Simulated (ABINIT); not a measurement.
# Excitons of GeS (Pnma): kernels and approximations

Aim: the absorption spectrum of GeS (Pnma) with electron-hole interaction, and what each part of the kernel does.

Method: PBE and many-body steps on it, plane waves, in ABINIT 10.8.3.

### 1. Set-up

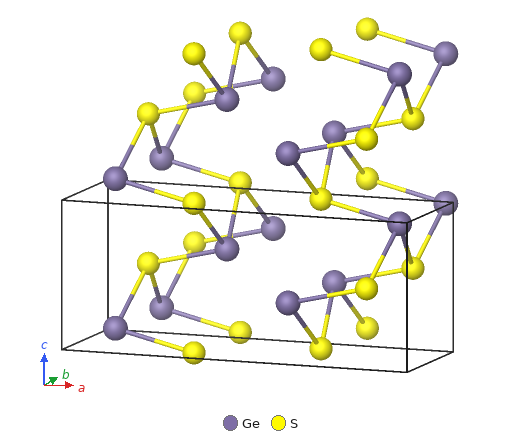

Start, viewed slightly off an axis; germanium purple, sulfur yellow. 1×2×2 cells are drawn. Some periodic images of atoms are drawn too.

The cell and positions come from the Crystallography Open Database and are kept as given unless a step says otherwise.

### 2. Empty states on the mesh, 1×4×4 mesh, 250 bands

This step: ABINIT 10.8.3; DFT, PBE, plane waves, norm-conserving pseudopotentials.

The sums over transitions need many empty states on a uniform mesh; this step solves for them.

File run.abi:

```
acell 3*1.0 Angstrom
rprim 
  10.481000000000 0.000000000000 0.000000000000
  0.000000000000 3.646000000000 0.000000000000
  0.000000000000 0.000000000000 4.299000000000
ntypat 2
znucl 32 16
natom 8
typat 1 1 1 1 2 2 2 2
xred 
  0.122100000000 0.250000000000 0.127700000000
  0.377900000000 0.750000000000 0.627700000000
  0.622100000000 0.250000000000 0.372300000000
  0.877900000000 0.750000000000 0.872300000000
  0.849500000000 0.250000000000 0.502300000000
  0.650500000000 0.750000000000 0.002300000000
  0.349500000000 0.250000000000 0.997700000000
  0.150500000000 0.750000000000 0.497700000000
pp_dirpath "pseudos"
pseudos "Ge.upf, S.upf"
ecut 56
ngkpt 1 4 4
nshiftk 1
shiftk 0 0 0
kptopt 1
chksymbreak 0
iscf -2
irdden 1
istwfk *1
nband 250
nbdbuf 22
tolwfr 1e-09
nstep 60
prtvol 0
indata_prefix "in"
outdata_prefix "out"
tmpdata_prefix "tmp"
```

Run with:

```console
$ OMP_NUM_THREADS=1 mpirun -n 8 abinit run.abi > log
```

Numbers of over 12 decimals in the logs are rounded to 6 here.

What it wrote:

```text
.Version 10.8.3 of ABINIT. v10.8.2 released Aug 2026.

 Symmetries : space group Pn m a (# 62); Bravais oP (primitive ortho.)
[... echo of the input left out ...]
== DATASET  1 ==================================================================
-   mpi_nproc: 8, omp_nthreads: 1 (-1 if OMP is not activated)
-    --> not optimal distribution: autoparal keyword recommended in input file <--

--- !DatasetInfo
iteration_state: {dtset: 1, }
dimensions: {natom: 8, nkpt: 9, mband: 250, nsppol: 1, nspinor: 1, nspden: 1, mpw: 22228, }
cutoff_energies: {ecut:  56.0, pawecutdg:  -1.0, }
[...]
2.09734    2.13024    2.14359    2.15130    2.16352    2.16835    2.18303    2.18786
   2.20758    2.21069    2.21387    2.23104    2.24141    2.24864    2.25025    2.25253
   2.25497    2.27371
 prteigrs : prtvol=0 or 1, do not print more k-points.

== END DATASET(S) ==============================================================
================================================================================

 -outvars: echo values of variables after computation  --------
            nband         250
             nkpt           9
          spgroup          62
 [... the other variables as echoed above ...]

 Calculation completed.
```

It took 8.3 min on 8 MPI ranks of Arm Neoverse V2, shared host; peak memory 1.6 GiB.

This step gave:

```
gap                                                           : 1.131 eV
k of the valence top                                          : 0, 0, 0
k of the conduction bottom                                    : 0, 0, 0
least direct gap                                              : 1.131 eV
k points computed                                             : 9
lowest point of the top converged band, above the valence top : 50.0619 eV
```

On this mesh the gap is 1.131 eV.

The density comes from a self-consistent run that is not shown.

### 3. Screening, 1×4×4 mesh, 228 bands, screening to 130.6 eV

The RPA dielectric matrix is built and inverted for each q.

This step: RPA screening on PBE, plane waves, norm-conserving pseudopotentials.

run.abi, as its differences from that of step 2:

```diff
@@ -26,10 +26,11 @@
 chksymbreak 0
-iscf -2
-irdden 1
 istwfk *1
-nband 250
-nbdbuf 22
-tolwfr 1e-09
-nstep 60
-prtvol 0
+occopt 1
+irdwfk 1
+optdriver 3
+nband 228
+ecuteps 4.8
+inclvkb 2
+awtr 1
+symchi 1
 indata_prefix "in"
```

What it wrote:

```text
.Version 10.8.3 of ABINIT. v10.8.2 released Aug 2026.

 Symmetries : space group Pn m a (# 62); Bravais oP (primitive ortho.)
[... echo of the input left out ...]
== DATASET  1 ==================================================================
-   mpi_nproc: 8, omp_nthreads: 1 (-1 if OMP is not activated)

--- !DatasetInfo
iteration_state: {dtset: 1, }
dimensions: {natom: 8, nkpt: 9, mband: 228, nsppol: 1, nspinor: 1, nspden: 1, mpw: 22228, }
cutoff_energies: {ecut:  56.0, pawecutdg:  -1.0, }
[...]
--------------------------------------------------------------------------------
[... chi0 elements left out ...]
 For q-point:  0.000010 0.000020 0.000030
  dielectric constant =  11.8352
  dielectric constant without local fields =  13.6791

  Average fulfillment of the sum rule on Im[epsilon] for q-point    1 :     36.89  [%]
[... wings left out ...]
  q-point number  2        q = ( 0.000000, 0.250000, 0.000000) [r.l.u.]
--------------------------------------------------------------------------------
[... chi0 elements left out ...]
  Average fulfillment of the sum rule on Im[epsilon] for q-point    2 :     38.00  [%]

 [... 7 further q-points ...]
```

Run time: 8.4 min. Hardware: 8 MPI ranks; peak memory 12 GiB.

Numbers from this step:

```
ε∞ with local fields, on this mesh, along the program's q direction : 11.84
the same without local fields                                       : 13.68
plasma frequency                                                    : 30.66 eV
plane waves in the screening matrix                                 : 545
```

Local fields lower ε∞ by 13 %. On a Γ-centred mesh this coarse the value itself is usually too large, while a short band sum pulls it down.

### 4. Self-energy, 1×4×4 mesh, 228 bands, screening to 130.6 eV

The self-energy is evaluated for the states that the input lists, and the levels follow from it, in one-shot runs by the linearised quasiparticle equation.

This step: G0W0 on PBE, plane waves, norm-conserving pseudopotentials.

run.abi, as its differences from that of step 3:

```diff
@@ -29,8 +29,15 @@
 irdwfk 1
-optdriver 3
+optdriver 4
 nband 228
+gwcalctyp 0
+ecutsigx 56
+symsigma 1
+nkptgw 1
+kptgw 
+  0.0000000000 0.0000000000 0.0000000000
+bdgw 
+  55 58
 ecuteps 4.8
-inclvkb 2
-awtr 1
-symchi 1
+irdscr 1
+ppmodel 1
 indata_prefix "in"
```

What it wrote:

```text
.Version 10.8.3 of ABINIT. v10.8.2 released Aug 2026.

 Symmetries : space group Pn m a (# 62); Bravais oP (primitive ortho.)
[... echo of the input left out ...]
== DATASET  1 ==================================================================
-   mpi_nproc: 8, omp_nthreads: 1 (-1 if OMP is not activated)

--- !DatasetInfo
iteration_state: {dtset: 1, }
dimensions: {natom: 8, nkpt: 9, mband: 228, nsppol: 1, nspinor: 1, nspden: 1, mpw: 22228, }
cutoff_energies: {ecut:  56.0, pawecutdg:  -1.0, }
[...]
56   5.423 -13.494 -15.302   1.530   0.775  -0.290 -13.710  -0.216   5.207
       57   6.554 -11.378  -7.293  -3.653   0.794  -0.260 -11.035   0.343   6.897
       58   8.008 -11.105  -6.965  -3.747   0.795  -0.258 -10.792   0.313   8.321

== END DATASET(S) ==============================================================
================================================================================

 -outvars: echo values of variables after computation  --------
           etotal      0.0000000000E+00
            nband         228
             nkpt           9
          spgroup          62
 [... the other variables as echoed above ...]

 Calculation completed.
```

Wall time 20 s (8 MPI ranks); peak memory 5.9 GiB; 2.6 min of CPU time.

Numbers from this step:

| Property | Result |
| --- | --- |
| G0W0 gap on the points computed | 1.690 eV |
| starting gap on the mesh | 1.131 eV |
| k of the valence top | 0, 0, 0 |
| k of the conduction bottom | 0, 0, 0 |
| least direct G0W0 gap on the computed points | 1.690 eV |

The gap on the mesh goes from 1.13 eV to 1.69 eV, a correction of +0.56 eV.

The gap opens by 0.559 eV; the next steps shift the empty bands rigidly by 0.559 eV.

### 5. Excitons

Light makes an electron and a hole together. The Bethe-Salpeter equation adds their screened attraction and their exchange, in a window of bands around the gap.

This step: Bethe-Salpeter equation on PBE with a scissors shift, plane waves, norm-conserving pseudopotentials.

run.abi, as its differences from that of step 4:

```diff
@@ -29,15 +29,17 @@
 irdwfk 1
-optdriver 4
-nband 228
-gwcalctyp 0
-ecutsigx 56
-symsigma 1
-nkptgw 1
-kptgw 
-  0.0000000000 0.0000000000 0.0000000000
-bdgw 
-  55 58
-ecuteps 4.8
+optdriver 99
+bs_calctype 1
+mbpt_sciss 0.559 eV
+bs_loband 51
+nband 64
+bs_exchange_term 1
+bs_coulomb_term 11
+bs_coupling 0
+bs_algorithm 1
+bs_freq_mesh 0 5 0.05 eV
+zcut 0.1 eV
+ecuteps 3
+ecutwfn 28
+inclvkb 2
 irdscr 1
-ppmodel 1
 indata_prefix "in"
```

What it wrote:

```text
.Version 10.8.3 of ABINIT. v10.8.2 released Aug 2026.

 Symmetries : space group Pn m a (# 62); Bravais oP (primitive ortho.)
[... echo of the input left out ...]
== DATASET  1 ==================================================================
-   mpi_nproc: 8, omp_nthreads: 1 (-1 if OMP is not activated)

--- !DatasetInfo
iteration_state: {dtset: 1, }
dimensions: {natom: 8, nkpt: 9, mband: 64, nsppol: 1, nspinor: 1, nspden: 1, mpw: 7876, }
cutoff_energies: {ecut:  28.0, pawecutdg:  -1.0, }
electrons: {nelect:   1.12000000E+02, charge:   0.00000000E+00, occopt:   1.00000000E+00, tsmear:   1.00000000E-02, }

 Exciton: Calculation of dielectric properties by solving the Bethe-Salpeter equation
 in frequency domain and reciprocal space on a transitions basis set.
 Based on a program developed by L. Reining, V. Olevano, F. Sottile,
 S. Albrecht, and G. Onida. Incorporated in ABINIT by M. Giantomassi.

.Using double precision arithmetic ; gwpc =  8

[... cell and pseudopotentials left out ...]
--------------------------------------------------------------------------------

 ==== K-mesh for the wavefunctions ====
 Number of points in the irreducible wedge :     9
[... list of points left out ...]
 Together with  8 symmetry operations and time-reversal symmetry
 yields    16 points in the full Brillouin Zone.

 ==== Q-mesh for the screening function ====
 Number of points in the irreducible wedge :     9
[... list of points left out ...]
 Together with  8 symmetry operations and time-reversal symmetry
 yields    16 points in the full Brillouin Zone.

 vcoul_init : cutoff-mode = AUXILIARY_FUNCTION
 q-points for optical limit:   1
     1)      0.000010    0.000020    0.000030
 setmesh: FFT mesh size selected  =    72x   30x   32
          total number of points  =        69120

 ==== Fundamental parameters for the solution of the Bethe-Salpeter equation: ====
 Algorithm: Direct diagonalization.
 Dimension of the v, W matrices,  npweps  = 273
 Cutoff for the wavefunctions,    npwwfn  = 7849
 Number of k-points in the IBZ,   nkibz   = 9
 Highest empty band included,     nband   = 64
 === Spin UP ===
 Number of resonant transitions          768
 Lowest occupied state                   51
 Highest occupied state                  56
 Lowest unoccupied state                 57
 Highest unoccupied state                64
 Minimum frequency [eV]           Emin    =   0.00
 Maximum frequency [eV]           Emax    =   5.00
 Frequency step [eV]              dE      =   0.05
 Lorentzian broadening [eV]       eta     =   0.10
 RPA L0 with KS energies and KS wavefunctions
 Scissors operator energy [eV] =          0.56
 Local fields effects (v term) included
 Excitonic effects (W term) included
 Full W_GG' included
 W is read from an external SCR file
 Resonant-only calculation (Hermitian case)

 Calculating epsilon_Macro(q-->0,w), along the following directions:
 q = (  3.152258  0.000000  0.000000) [r.l.u.]
 q = (  0.000000  1.096568  0.000000) [r.l.u.]
 q = (  0.000000  0.000000  1.292964) [r.l.u.]
 q = (  3.152258  0.000000  0.000000) [r.l.u.]
 q = (  0.000000  1.096568  0.000000) [r.l.u.]
 q = (  0.000000  0.000000  1.292964) [r.l.u.]
 Number of electrons calculated from density =  111.4867; Expected =  112.0000
 average of density, n =  0.100563
 r_s =    1.3340
 omega_plasma =   30.5897 [eV]

. Writing resonant excitonic Hamiltonian on file out_BSR; file size=   0.00 [Gb].
 Direct diagonalization of the resonant excitonic Hamiltonian, Matrix size= 768
. Using LAPACK sequential version.
 Excitonic eigenvalues in eV up to n=   32
   1.48059   1.96024   1.97196   2.14610   2.15462   2.24017   2.25368   2.26265
   2.27986   2.28179   2.30274   2.30956   2.31978   2.32300   2.34822   2.34831
   2.35915   2.39442   2.40068   2.40379   2.43738   2.48570   2.50823   2.52249
   2.53655   2.54617   2.54724   2.64311   2.65053   2.65815   2.65877   2.70353

 First excitonic eigenvalue=    1.48 [eV]
 Last  excitonic eigenvalue=    9.95 [eV]

 GW  direct gap       1.69  0.00 [eV]
 EXC direct gap       1.48  0.00 [eV]
 EXC binding energy   0.21  0.00 [eV]

 Excitonic eigenvalues up to the GW energy gap [eV]
  1 (  1.48  0.00)

 Macroscopic dielectric function:
 omega [eV] <KS_RPA_nlf>  <GW_RPA_nlf>  <BSE>
   0.0000  14.9456   0.0000  12.5440   0.0000  13.8436   0.0000
   0.0500  14.9512   0.0225  12.5469   0.0115  13.8477   0.0165
   0.1000  14.9680   0.0452  12.5555   0.0231  13.8600   0.0332
   0.1500  14.9960   0.0682  12.5699   0.0347  13.8807   0.0500
   0.2000  15.0356   0.0916  12.5901   0.0465  13.9097   0.0670
   0.2500  15.0869   0.1157  12.6162   0.0585  13.9473   0.0844
   0.3000  15.1503   0.1406  12.6483   0.0707  13.9936   0.1023
   0.3500  15.2263   0.1666  12.6865   0.0832  14.0489   0.1207
   0.4000  15.3154   0.1939  12.7311   0.0960  14.1136   0.1398
   0.4500  15.4183   0.2227  12.7821   0.1093  14.1878   0.1596

 Writing KS-RPA macroscopic dielectric function without local fields to file: out_RPA_NLF_MDF
 Writing GW-RPA macroscopic dielectric function without local fields to file: out_GW_NLF_MDF
 Writing EXC Macroscopic dielectric function to file: out_EXC_MDF

== END DATASET(S) ==============================================================
================================================================================

 -outvars: echo values of variables after computation  --------
           etotal      0.0000000000E+00
            nband          64
             nkpt           9
          spgroup          62
 [... the other variables as echoed above ...]

 Calculation completed.
```

It took 40 s on 8 MPI ranks; peak memory 2.3 GiB.

This step gave:

* direct gap of the transition levels: 1.690 eV
* transitions in the window: 768
* first strong exciton (over a fiftieth of the strongest listed): 1.960 eV
* lowest state: 1.481 eV
* binding of the lowest state below the direct gap: 0.2094 eV
* Coulomb term of one mesh cell: 0.2504 eV

The binding is 0.84 times the screened Coulomb term of one mesh cell (0.25 eV), so it is not shown settled.

The lowest state lies at 1.481 eV, 0.209 eV under the direct gap.

Lines within 3 meV are set at the lowest of them, and the highest group, which the list may cut short, is left out; lines within 3 meV are set at the lowest of them, and the highest group, which the list may cut short, is left out. Lines of the exciton spectrum (strongest = 100):

```
position (eV)  lines merged  oscillator strength, relative
        1.481             1                            1.8
        1.960             1                             65
        1.972             1                            0.0
        2.146             1                            0.0
        2.155             1                            3.5
        2.240             1                            0.0
        2.254             1                             27
        2.263             1                            100
        2.280             2                            0.1
        2.303             1                            7.7
        2.310             1                            5.8
        2.320             1                            0.0
```

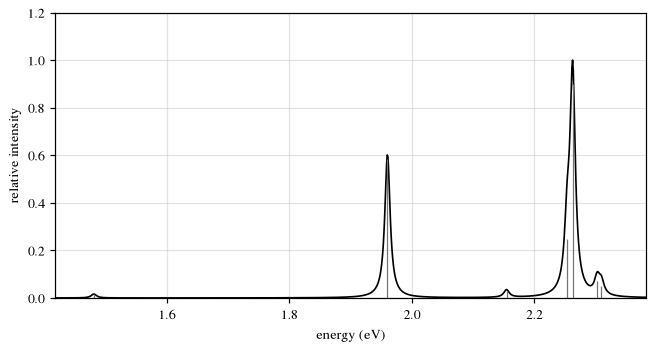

The exciton spectrum, broadened with Lorentzians of width 0.010 eV; bars mark the lines.

The ε₂ has structure finer than the step of the table below, so its rows give means over 0.5 eV, whole bins alone (the curve runs from 0 to 5 eV). Peaks (eV: height): BSE 2.25: 32.8, 3.10: 27.4, 3.95: 16.7, 4.80: 16.1; no electron-hole interaction 2.50: 31.8, 3.30: 28.6, 4.35: 18.1; Kohn-Sham, no shift 1.95: 31.9, 2.70: 28.2, 3.80: 18.3, 4.45: 21.3.

Mean over the three Cartesian directions of q; broadening 0.1 eV; transition window only. Limits: finite bands, cutoff and mesh; no spin-orbit coupling; coarse k mesh; exciton not shown settled in the k mesh. Table of ε₂ by photon energy; means over each step:

```
photon energy (eV)    BSE  no electron-hole interaction  Kohn-Sham, no shift
               0.5  0.185                         0.125                0.263
               1.0  0.516                         0.316                0.917
               1.5   1.89                         0.849                 5.98
               2.0   14.6                          5.00                 21.3
               2.5   22.0                          20.5                 19.3
               3.0   20.7                          18.0                 16.1
               3.5   13.5                          18.2                 13.2
               4.0   14.9                          12.5                 13.6
               4.5   11.6                          13.8                 17.3
```

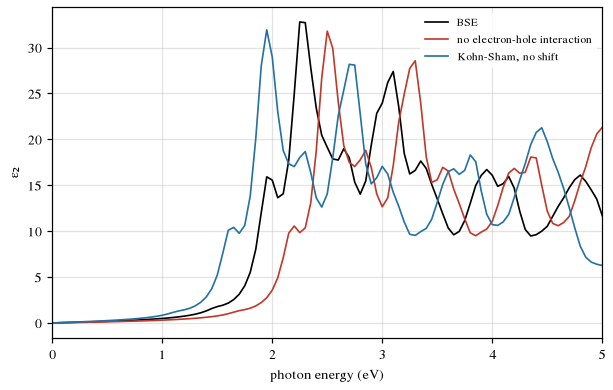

ε₂ against photon energy.

(Part 1 of 4 ends here.)

[Paths, hosts, dates, memory and timing lines, banners, echoed tables and standing remarks are left out of the program output.]

[Logs are printed without paths, hosts, clocks, repeated set-up lines and the standing remarks that a program may print on its own settings, such as how far it seeks lower states.]

[Runs of the session that timed out or met a known fault of the program may be left out.]

[Hosts, paths, dates, database ids (printed as entryN), source tags and the programs' standing remarks are cut or masked in the printed files.]

[G0W0 gaps are taken among the corrected bands and points alone; a level outside them can change the order at an edge.]

[Where the unnamed code stands beside ABINIT at settings called matched, ABINIT's density can come from a denser mesh and the files from another edition; pairs whose starting gaps differed by over 0.03 eV were left out, so agreement reads better than it is.]
